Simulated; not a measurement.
# V_O in ThSiO4 (I4_1/amd), charge −1, part 2 of 2

Wanted: the geometry of V_O at charge −1 in ThSiO4 (I4_1/amd), and the states that it brings. We take a cell of 96 host atoms with 1 O taken out.

Plane-wave PAW DFT, PBEsol; relaxation and single points of a defect supercell at fixed charge in a uniform background.

So far: Set-up; Geometry, PBEsol.

### 2. Geometry, PBEsol (continued)

Level of this step: plane-wave PAW DFT, PBEsol; relaxation of all atoms of a supercell at fixed charge in a uniform background; PAW set soft_1.

The steps of the relaxation:

```csv
step,energy less that of the first step (eV),largest force component (eV/Å)
1,0.0000,3.7945
2,-1.3961,2.7733
3,-2.1273,0.8512
4,-2.5775,0.1537
5,-2.5919,0.1497
6,-2.6002,0.1282
7,-2.6075,0.1214
8,-2.5489,0.6444
9,-2.6171,0.1157
10,-2.5488,0.7304
11,-2.6305,0.0880
12,-2.6349,0.0896
13,-2.6380,0.0811
14,-2.6393,0.0756
15,-2.6431,0.0405
16,-2.6438,0.0372
17,-2.6445,0.0126
```

Relaxation steps 8, 10 were tried and not accepted.

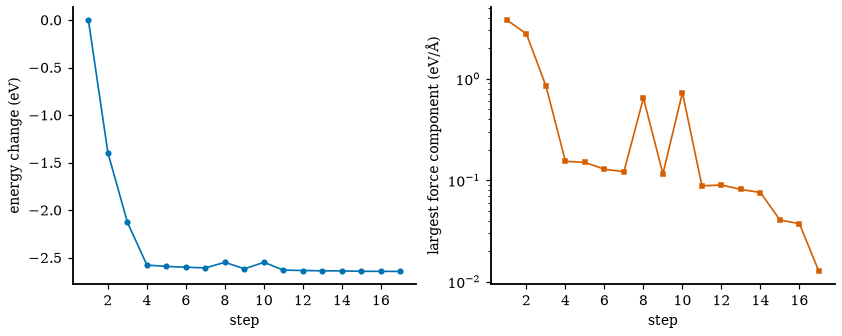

Energy and largest force along the relaxation.

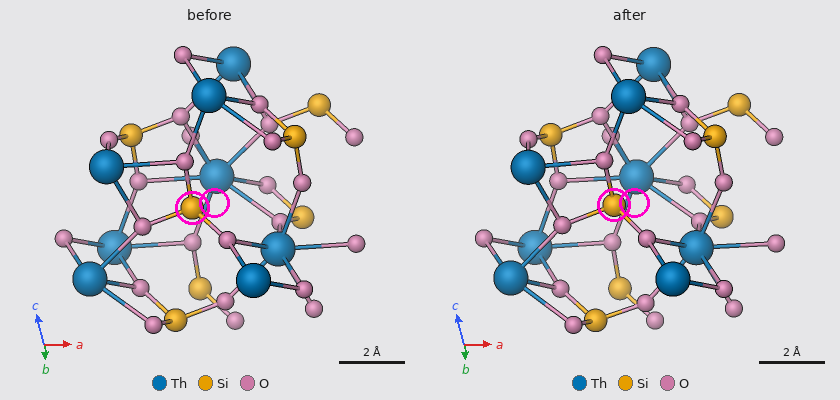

Before and after: the atoms that start within 5 Å of the centre. Si87, which moves most, is ringed if it is among them. A ring with no atom in it marks the empty centre.

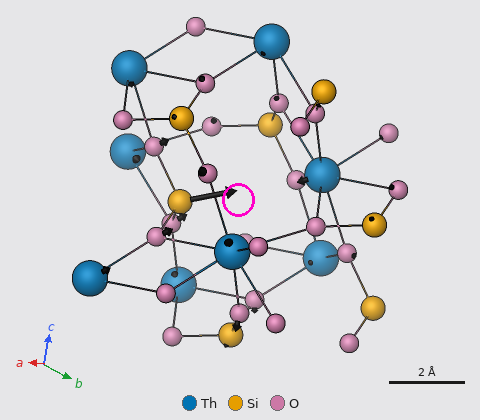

Displacements in the relaxation from the typed sites near the centre, exaggerated, the mean shift taken out; the longest in the cell stands for 0.29 Å. A ring marks the centre wherever it is empty.

The atoms that moved most (Å, from the sites as typed, ahead of the random displacement, the mean shift of all atoms taken out):

```csv
atom,dx,dy,dz,length
Si87,0.269,0.002,0.119,0.294
Th86,-0.070,-0.002,-0.020,0.073
O56,0.072,-0.002,-0.004,0.072
O79,-0.042,-0.046,0.031,0.070
O9,0.067,0.006,-0.003,0.067
O89,-0.037,0.044,0.029,0.064
O72,0.062,-0.004,-0.007,0.062
Th50,0.061,0.000,-0.006,0.061
```

The largest force component ends at 0.0126 eV/Å, within the tolerance of 0.02 eV/Å. The energy fell by 2.64 eV, counted from the randomly displaced start.

Neighbours of the ideal centre at the end:

```csv
atom,distance (Å)
Si87,1.361
Th86,2.292
Th85,2.391
O56,2.451
O9,2.732
O72,2.733
O94,2.806
O42,3.074
O90,3.076
O89,3.118
O79,3.132
```

### 3. Single point on the relaxed structure

The energy is taken again at one point at (¼, ¼, ¼), on the same structure. This run also reports how far each state near the gap is spread, and the spin density at the nuclei.

The sampling is now one point at (¼, ¼, ¼).

qm1_M1.semi/input.yaml

```yaml
crystal:
  checkpoint: "../qm1_M1.relax.run"
  host: checkpoint
total_charge: -1
basis:
  ecutwfc: 420
  xc_grid: 2
hamiltonian:
  xc: pbesol
  pseudopotentials: { kind: paw, paw: { folder: soft_1 }, xc_functional: pbe }
kpoints:
  mp_grid: { grid: [1, 1, 1], shift: [0.25, 0.25, 0.25] }
magnetization:
  spin_polarized: true
  initial_magnetization: 1
  spin_locking: { lock_magnetization: hard }
scf:
  occupations: { method: fermi_dirac, width: 0.01 }
  max_iter: 100
output:
  forces: true
  charged_corrections:
    epsilon: [3.7, 3.7, 3.93]
    static_epsilon: [13.49, 13.49, 12.0]
    defect_position: [0.583469, 0.672088, 0.588619]
  eigenvalues: true
  eigenstates: { localisation: true }
  populations: true
  efg: {}
  write_density: true
  write_potential: true
  volumetric_format: npy
checkpoint:
  read: "../qm1_M1.relax.run"
  write: "../qm1_M1.semi.run"
  compress: false
  write_wavefunctions: false
  write_every: 100000
```

Run with:

```bash
> dft run input.yaml --threads 4 --pin off --max-ram 17899MiB --backend cpu --events-out ev --progress --plain --runs-dir out
```

Numbers of over 12 decimals in the logs are rounded to 6 here.

Output:

```text
[...]
crystal.checkpoint: the structure is that of <dir>, a `relax` run, at its step 17: its result, under pbesol at a charge of -1 e; 95 atoms read, 0 with a starting moment; crystal.structure_sha256 for this input is
Th: projections on atomic orbitals take those of the free atom [Xe 4f14 5d10] 5f0 6s2 6p6 6d2 7s2, of charge +0.00 (hamiltonian.pseudopotentials.projection_atoms); [...]
Th: output.efg is read without spin–orbit coupling, which moves field gradients at and beside such atoms by some per cent and up to a factor of two; PAW files take it under magnetization.noncollinear and magnetization.spin_orbit
[...]
Crystal: 95 atoms, lattice volume = 1281.617 Å³
Basis set: ecut = 420 eV, 25017 PW (Γ), exchange–correlation on 160×160×160 points (8 copies of the dense FFT grid, shifted against one another)
Bands: 413, of which v1, the nominal top of the filled ones, is band 318 counted from 1 (317 counted from 0)
Symmetry: 1 space group operations
[...]
k-points: 1
[...]
Stability of the state it starts from, as read at its close in the collinear treatment: not read negative (Ritz values of 1 − χ₀K, real part plus size of imaginary part, from 0.76 to 0.86, by its mixing steps under no symmetry); [...]
Starting moments: Σ|m| = 1 μB on 95 of 95 sites; this step starts from the density that it was given
[...]
iter 1 solved again at ethr=1.23e-6 eV; its pass at ethr=3.10e-3 eV (dr2=7.84e-3 eV) is discarded
[...]
SCF iter   8: F=-254412.283582 eV  HF=-254412.283582 eV  |F-HF|=1.51e-9  |Δ(HF+E_count)|=   1.80e-8  Δρ=3.40e-7 (↑3.40e-7 ↓2.68e-7)  dr2=5.29e-9  dr2_m=1.53e-10  M=1.000 μB ∫|m|=1.080 μB  ethr=4.52e-12  ⟨swp⟩=9.5  Hψ=4658  notcnv=0
SCF 1 converged in 8 iterations: F = -254412.283582 eV  dr2 = 5.29e-9
[...]
SCF converged after 8 iterations
[...]
Magnetization: 1.0000 μB (318.0000 up, 317.0000 down)
Absolute magnetization: 1.0806 μB (∫|ρ↑−ρ↓|, with the PAW one-centre terms)
[...]
Per-site moments (μB) at R_I (Å): [(0.00168015, 0.972562), (0.00376595, 0.961545), (0.000273523, 0.676051), [... 92 left out ...]
Free energy (F): -254412.283582 eV
[...]
Internal energy: -254412.283581 eV  (E = F + TS)
E sigma→0 (E₀):  -254412.283582 eV
Entropy (-TS):   -0.000001 eV (-0.000 meV/atom)
Fermi energy:    12.396268 (↑ 12.396268, ↓ 11.016276) eV
[...]
--- Forces (eV/Å), atoms counted from 1 ---
  atom   1  Th     0.00910220     0.00191116     0.00825128
  atom   2  Th     0.00685665    -0.00791763    -0.00523764
  [... 6 atoms left out ...]
  atom   9  O     -0.00261726    -0.00408926    -0.00082667
  [... 32 atoms left out ...]
  atom  42  O     -0.00071758    -0.00113729     0.02043781
  [... 13 atoms left out ...]
  atom  56  O      0.01135907     0.00285538    -0.00903961
  [... 15 atoms left out ...]
  atom  72  O     -0.00250882    -0.00583886     0.01018370
  [... 12 atoms left out ...]
  atom  85  Th    -0.04067279     0.00436967     0.05613239
  atom  86  Th     0.03868573     0.01173764     0.03432185
  atom  87  Si    -0.00464706     0.00705561    -0.02038713
  [... 1 atom left out ...]
  atom  89  O      0.00781075    -0.03658885     0.00387205
  atom  90  O     -0.00592631    -0.00866137     0.02687480
  [... 3 atoms left out ...]
  atom  94  O     -0.01633779    -0.00649738    -0.02834512
  [... 1 atom left out ...]
  max |Σ_I F_I| component: 1.42e-5 eV/Å
--- PAW observables at the nuclei: V_zz in 10²¹ V/m², potentials from the cell's mean, atoms counted from 1 ---
  [... 16 lines on atoms farther from the defect left out ...]
  atom   9  O  V_zz =    +4.963393   η = 0.1511   by run symmetry: allowed
            electrostatic potential = -626.103478 V   contact ρ = 2147.033811 e/Å³   contact ρ_s (e/Å³): all electrons +0.152189, valence +0.151919
  [... 64 lines on atoms farther from the defect left out ...]
  atom  42  O  V_zz =    +4.887380   η = 0.1320   by run symmetry: allowed
[...]
atom  56  O  V_zz =    +4.844498   η = 0.0522   by run symmetry: allowed
[...]
atom  72  O  V_zz =    +4.947973   η = 0.1538   by run symmetry: allowed
[...]
atom  85  Th V_zz =   +25.511456   η = 0.7723   by run symmetry: allowed
[...]
atom  86  Th V_zz =   +40.642189   η = 0.3812   by run symmetry: allowed
[...]
atom  87  Si V_zz =    -5.940890   η = 0.0323   by run symmetry: allowed
[...]
atom  89  O  V_zz =    +4.806881   η = 0.0625   by run symmetry: allowed
[...]
atom  90  O  V_zz =    +4.886600   η = 0.1422   by run symmetry: allowed
[...]
atom  94  O  V_zz =    +5.139124   η = 0.0841   by run symmetry: allowed
[...]
F Makov-Payne    = n/a  (the rows are of the electrons' constant alone; dft place-levels tells what screens the charge)
[...]
--- Band table (eV) ---
[...]
--- Löwdin populations: 95 sites ---
  site symbol       q [e]    m [muB]
     0     Th     10.8342     0.0031
     1     Th     10.8439     0.0065
  [... 6 atoms left out ...]
     8      O      6.5872     0.0068
  [... 32 atoms left out ...]
    41      O      6.6167     0.0020
  [... 13 atoms left out ...]
    55      O      6.5786    -0.0010
  [... 15 atoms left out ...]
    71      O      6.5862     0.0076
  [... 12 atoms left out ...]
    84     Th     11.0314     0.3277
    85     Th     10.9794     0.3401
    86     Si      3.0928     0.0946
  [... 1 atom left out ...]
    88      O      6.6105     0.0051
    89      O      6.6172     0.0027
  [... 3 atoms left out ...]
    93      O      6.6130    -0.0027
  [... 1 atom left out ...]
  spilling = 0.007295 (of n_electrons = 635.000000)
```

It took 2.7 min on 4 threads of Arm Neoverse V1, shared host; peak memory 5 GiB; 11 min of CPU time.

Under PBEsol at one point at (¼, ¼, ¼) the largest force component on this structure is 0.06 eV/Å.

From eigenstates.tsv, first k-point; energies on the run's zero. The participation number counts the atoms that a state is spread over, of 95; bands count from 0.

```csv
spin,band,energy (eV),occupation,participation,largest share on,share
down,311,7.240,1.00,15.8,O72,0.15
down,312,7.293,1.00,34.6,O91,0.07
down,313,7.321,1.00,34.2,O17,0.07
down,314,7.326,1.00,40.4,O69,0.05
down,315,7.354,1.00,18.0,O56,0.14
down,316,9.396,1.00,4.1,Si87,0.47
down,317,12.636,0.00,13.2,Th86,0.21
down,318,12.695,0.00,21.5,Th86,0.12
down,319,12.714,0.00,12.7,Th50,0.18
down,320,12.728,0.00,19.3,Th1,0.12
down,321,12.748,0.00,24.9,Th86,0.07
up,312,7.291,1.00,34.7,O91,0.07
up,313,7.320,1.00,34.1,O17,0.07
up,314,7.323,1.00,40.3,O69,0.05
up,315,7.350,1.00,19.4,O56,0.13
up,316,9.224,1.00,4.4,Si87,0.44
up,317,12.272,1.00,8.5,Th86,0.23
up,318,12.521,0.00,6.3,Th86,0.35
up,319,12.709,0.00,12.9,Th50,0.18
up,320,12.717,0.00,16.8,Th1,0.14
up,321,12.728,0.00,22.0,Th37,0.09
up,322,12.740,0.00,20.8,Th73,0.09
```

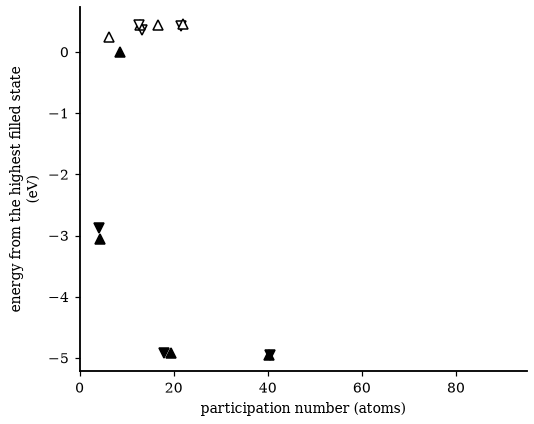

States next to the filling edge at the first k-point: energy against spread. Filled marks are occupied, open marks empty; triangles up and down are the spins.

Under PBEsol at one point at (¼, ¼, ¼), the highest filled state is spin up, spread over 9 of 95 atoms, and the lowest empty one, 0.25 eV above it, is spin up, spread over 6 of 95 atoms.

Löwdin populations of the atoms near the centre, and their excess over far atoms of the same element, which can also hold differences between inequivalent host sites (the log counts sites from 0):

```csv
atom,distance from the centre (Å),electrons,excess
Si87,1.36,3.093,0.665
Th86,2.29,10.979,0.144
Th85,2.39,11.031,0.196
O56,2.45,6.579,-0.046
O9,2.73,6.587,-0.038
O72,2.73,6.586,-0.039
O94,2.81,6.613,-0.012
O42,3.07,6.617,-0.008
```

The largest moments in the atoms' spheres: Th86 0.12, Th85 0.12, Th37 0.01, Th50 0.01, Th73 0.01, Th74 0.01 μB.

Isotropic hyperfine couplings from the contact spin densities (Fermi contact term with core polarisation, no dipolar part), the largest:

```csv
atom,isotope,distance from the centre (Å),contact spin density (e/Å³),A (MHz)
Si87,29Si,1.36,-0.487,64.1
Th86,229Th,2.29,-1.17,-25.0
Th85,229Th,2.39,-1.13,-24.1
O72,17O,2.73,0.173,-15.5
O9,17O,2.73,0.152,-13.7
Th50,229Th,4.79,-0.212,-4.5
O34,17O,3.64,0.0312,-2.8
O93,17O,3.63,0.0302,-2.7
O79,17O,3.13,0.0292,-2.6
Th13,229Th,4.34,-0.123,-2.6
```

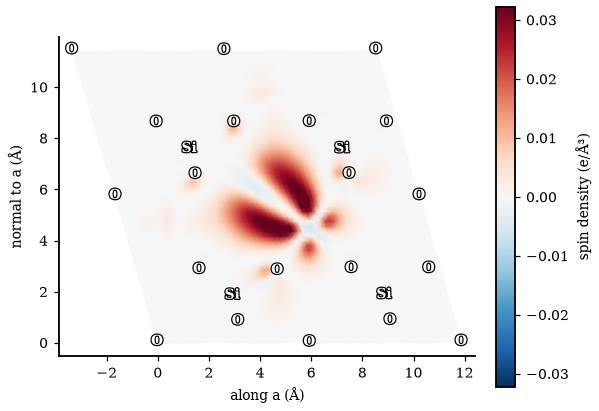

Spin density in the ac plane at fractional y = 0.672, through the centre, with atoms of Si and O within 0.45 Å of it.

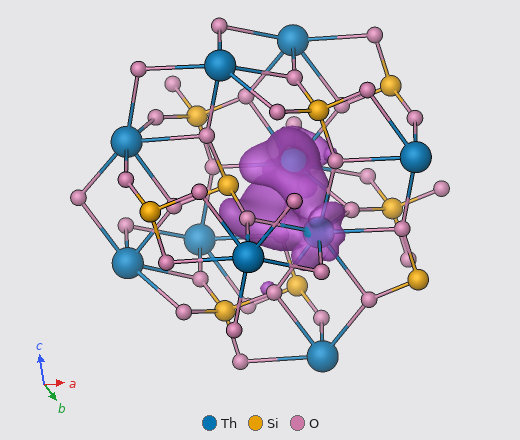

Surface of spin density = 0.018 e/Å³, which holds about 50 % of the integral of its size. Atoms within 5.5 Å of the centre are drawn.

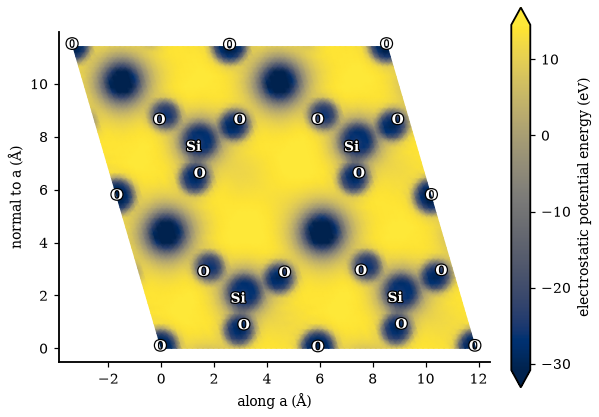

Electrostatic potential energy in the ac plane at fractional y = 0.672, through the centre, with atoms of Si and O within 0.45 Å of it. With pseudopotentials it is smooth inside the atoms' cores, unlike the true potential.

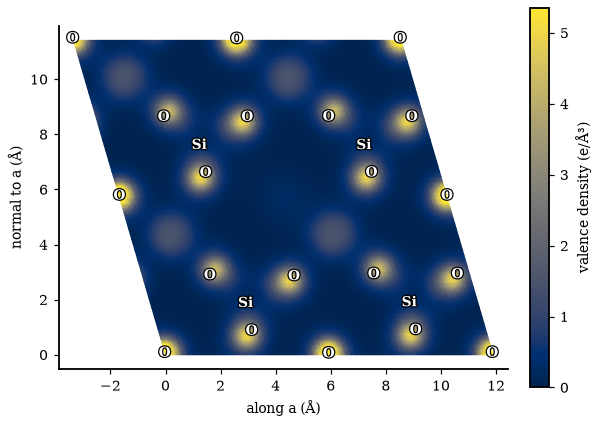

Valence density in the ac plane at fractional y = 0.672, through the centre, with atoms of Si and O within 0.45 Å of it. It is the smooth field of the valence electrons, not physical close to the nuclei.

From the caveats of place-levels on the PBEsol run of this state at one point at (¼, ¼, ¼), each cut to its opening words:

- charge −1 (1 μB): how wide its charge is, is not read beside other atoms or cores, and a band state would take no correction
- charge −1 (1 μB): its displacements don't fall off away from the defect: farther atoms stand 0.011 Å off the host's places

### 4. Outcome

| Property | Result |
| --- | --- |
| charge | −1 |
| total moment | 1.00 μB, locked in the input |
| energy gained in the first finished relaxation of this state as set up | 2.64 eV, from the randomly displaced start |
| largest displacement from the ideal sites | 0.29 Å |
| atoms nearest to the centre | Si 1.36, Th 2.29, Th 2.39, O 2.45, O 2.73, O 2.73 Å |
| highest filled state at the first k-point | spin up, spread over 9 of 95 atoms |
| lowest empty state at the first k-point | 0.25 eV above it, spin up, spread over 6 of 95 atoms |
| largest moment in an atom's sphere | 0.12 μB on Th86, 2.3 Å from the centre; 1 other comes within a tenth of that |
| largest contact hyperfine coupling | 64 MHz (29Si, Si87) |

**Reading.** At charge −1 the cell relaxes by 2.64 eV from its start (a figure that depends in part on that start) in its first finished relaxation; after the last one (PBEsol) atoms stand up to 0.29 Å from the ideal sites; at the first k-point the highest filled state is spread over 9 of 95 atoms and the lowest empty one lies 0.25 eV above it. place-levels (PBEsol) holds charge −1 at 1 μB, and puts (0/−1) at 5.00 eV above the valence top, with a gap of 4.99 eV. The energy fell by 2.645 eV from the randomly displaced start; against the sites as typed, Si87 ends farthest off, by 0.29 Å, once the mean shift is taken out. What this leaves open: one k-point off the zone centre stands for the whole zone; PBEsol makes the gap too small and tends to spread out bound carriers; spin–orbit coupling, which can matter with heavy atoms, is left out.

[Logs are printed without paths, hosts, clocks, repeated set-up lines and the standing remarks that a program may print on its own settings, such as how far it seeks lower states.]

[Hosts, paths, dates, database ids (printed as entryN), source tags and the programs' standing remarks are cut or masked in the printed files.]

[A defect's name tells the site on which it was built; relaxed atoms can leave that site.]

[For some hosts the program warned that the k-mesh of the response run may be too coarse for force constants and the static dielectric constant; such warnings are not shown here.]
